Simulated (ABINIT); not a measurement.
# The band structure of BaTe

BaTe (space group Fm3̄m, No. 225), with a = 6.986 Å. These bands were calculated in ABINIT with the PBE functional (a plane-wave cutoff of 1061 eV). Dots are the computed points. Zero is the top of the valence band.

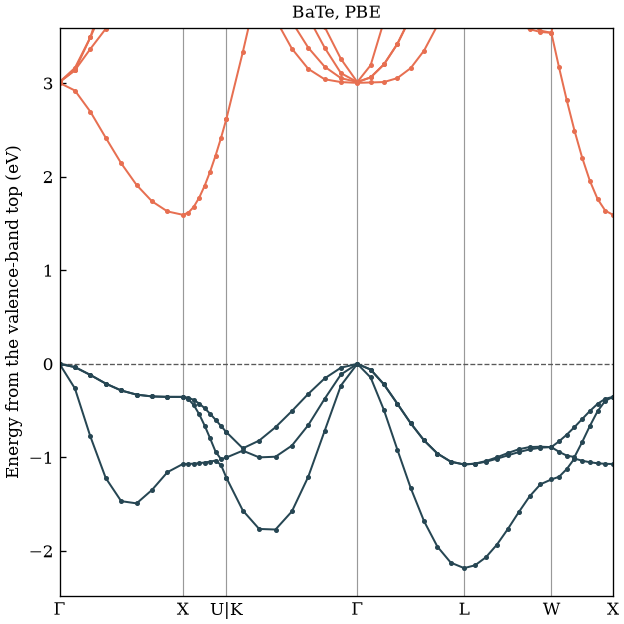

## Exercises

1. Where on the path is the highest filled state?
2. Where does the lowest empty state lie?
3. Is the gap on this path direct, and how large is it?

## Answers

1. At Γ.
2. At X.
3. Indirect, 1.59 eV; the smallest vertical gap is 1.95 eV.

Gaps from PBE tend to fall short of measured ones, often by a third or more. No spin–orbit coupling is included, which for Te changes the bands noticeably.

Wall times in the study that this comes from, which may hold more runs than are used here (ABINIT, PBE, BaTe, 2 atoms, cutoff 39 Ha), all on 4 MPI ranks of Arm Neoverse V1, shared host:

| run | k-mesh | wall time |
| --- | --- | --- |
| SCF | 6×6×6 | 37 s |
| bands | – | 77 s |

Each time is that of one step. Some steps read the files of earlier runs, which need not all be listed here.
